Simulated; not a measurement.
The input:

```
crystal:
  lattice:
    - [5.0393684366, 0.0, 0.0]
    - [-2.5196842183, 4.3642210851, 0.0]
    - [0.0, 0.0, 22.1146270985]
  atoms:
    - { symbol: Cu, position: [0.3333333333, 0.1666666667, 0.3617515215] }
    - { symbol: Cu, position: [0.3333333333, 0.6666666667, 0.3617515215] }
    - { symbol: Cu, position: [0.8333333333, 0.1666666667, 0.3617515215] }
    - { symbol: Cu, position: [0.8333333333, 0.6666666667, 0.3617515215] }
    - { symbol: Cu, position: [0.6667902058, 0.3335988438, 0.4549713897] }
    - { symbol: Cu, position: [0.668320682, 0.8343395277, 0.457985981] }
    - { symbol: Cu, position: [0.1660138063, 0.3320420859, 0.4579969866] }
    - { symbol: Cu, position: [0.1660122613, 0.8343440866, 0.4579806004] }
    - { symbol: Cu, position: [0.0067668701, 0.5036905342, 0.5496302302] }
    - { symbol: Cu, position: [0.0001597572, 0.0003788522, 0.553713314] }
    - { symbol: Cu, position: [0.4968955427, 0.5036494865, 0.5496372654] }
    - { symbol: Cu, position: [0.4968483824, -0.0062325838, 0.5495914427] }
basis:
  ecutwfc: 420
kpoints:
  mp_grid: { grid: [4, 4, 1] }
hamiltonian:
  xc: pbe
  dispersion: d3bj
scf:
  occupations: { method: gaussian, width: 0.1 }
output:
  forces: true
  eigenvalues: true
  write_density: true
  volumetric_format: npy
efield:
  axis: 3
  dipole_correction: true
  ramp_width: 0.04
```

Run as:
```bash
dft run input.yaml --threads 4 --pin off --max-ram 10240MiB --backend cpu --events-out ev --progress --plain --runs-dir out
```

What does the potential across the slab give for the work function?

The work function is 4.88 eV on the top face and 4.90 eV on the bottom face. The two vacuum levels nearly agree, so the slab has next to no dipole along its normal. The outermost atoms are 4.2 Å apart, which leaves 17.9 Å of vacuum in a cell 22.1 Å high.

The atoms aren't at rest in this cell (largest force 0.5 eV/Å), so the relaxed material can differ.

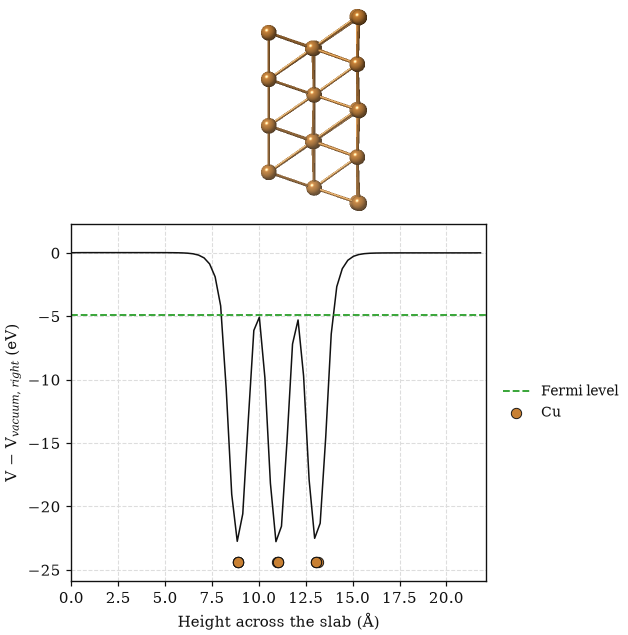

Plane-averaged electrostatic potential energy of an electron across the slab; circles at the bottom mark the heights of the atoms. The structure is drawn too.

Time and hardware: the PBE+D3(BJ) single point behind this (12 atoms in its input) took 38 s of wall time on 4 threads of Arm Neoverse N1, with a peak memory of 1.6 GiB. The host was shared with other jobs. The program was a development build.
